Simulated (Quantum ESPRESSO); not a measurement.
# The crystal structure of I₂

I₂ in the orthorhombic space group Cmce, with a = 7.513 Å, b = 4.389 Å and c = 9.645 Å. The picture shows the structure after relaxing cell and atoms with PBEsol in Quantum ESPRESSO.

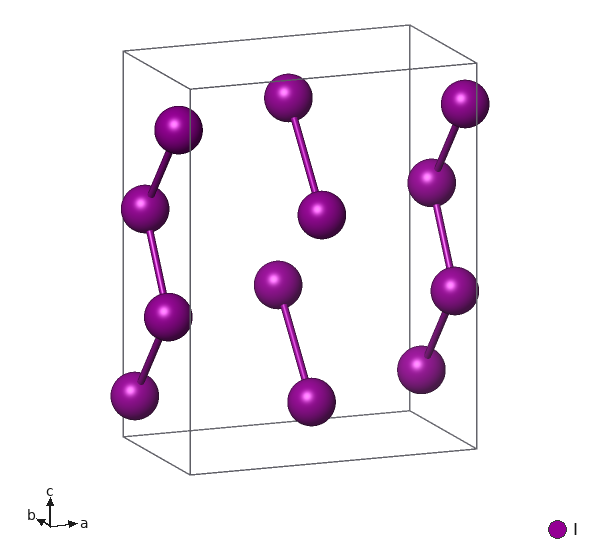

The picture shows more atoms than one cell owns: a corner is shared by eight cells, an edge by four and a face by two. That gives:

| element | place | drawn | share of each | atoms |
| --- | --- | --- | --- | --- |
| I | on a face | 8 | 1/2 | 4 |
| I | inside | 4 | 1 | 4 |

So the cell holds 8 I.

Its volume is 318.07 Å³ and the atoms in it weigh 1015.24 u, so the density is 1015.24 × 1.6605 / 318.07 = 5.30 g/cm³.

Cost of the run (Quantum ESPRESSO's pw.x, cell relaxation, PBEsol, I, 4 atoms, k-mesh 6×6×4, cutoff 1142.9 eV): 11 min of wall time on 4 MPI ranks of Intel Xeon Platinum 8488C (Sapphire Rapids), shared host.

[This study's Quantum ESPRESSO runs used version 7.5.]
